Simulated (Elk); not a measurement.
# CaS: which peaks come from the k-mesh?

Oldhamite (CaS) in the cubic space group Fm3̄m, with a = 5.686 Å. Two runs with PBEsol in Elk differ in the mesh of k-points alone. The plot shows ε₂, with Lorentzian lines of 0.20 eV full width.

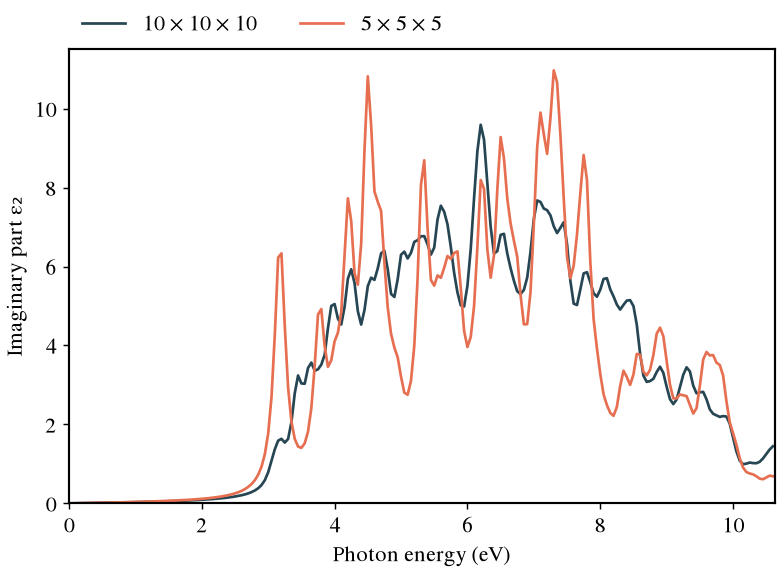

The two curves differ by up to 48 % of the tallest peak. The coarse mesh has peaks at 3.2, 4.5 and 7.3 eV where the fine one gives less than two thirds of the height. With few points each transition shows as a line of its own, so such peaks belong largely to the sampling, not to the crystal. The finer curve still shows ripples too, so it isn't settled either. The dielectric constant ε∞ is less sensitive: 5.55 on the coarse mesh and 5.36 on the fine one.

Unless a measurement is named, the values are calculated.

Wall times in the study that this comes from, which may hold more runs than are used here (Elk, PBEsol, LAPW, CaS, 2 atoms), all on 4 threads of Arm Neoverse V1, shared host:

| run | k-mesh | wall time |
| --- | --- | --- |
| SCF | 10×10×10 | 7.3 s |
| independent-particle spectrum | 10×10×10 | 0.85 s |
| SCF | 5×5×5 | 3 s |
| independent-particle spectrum | 5×5×5 | 0.24 s |

Each time is that of one step. Some steps read the files of earlier runs, which need not all be listed here.
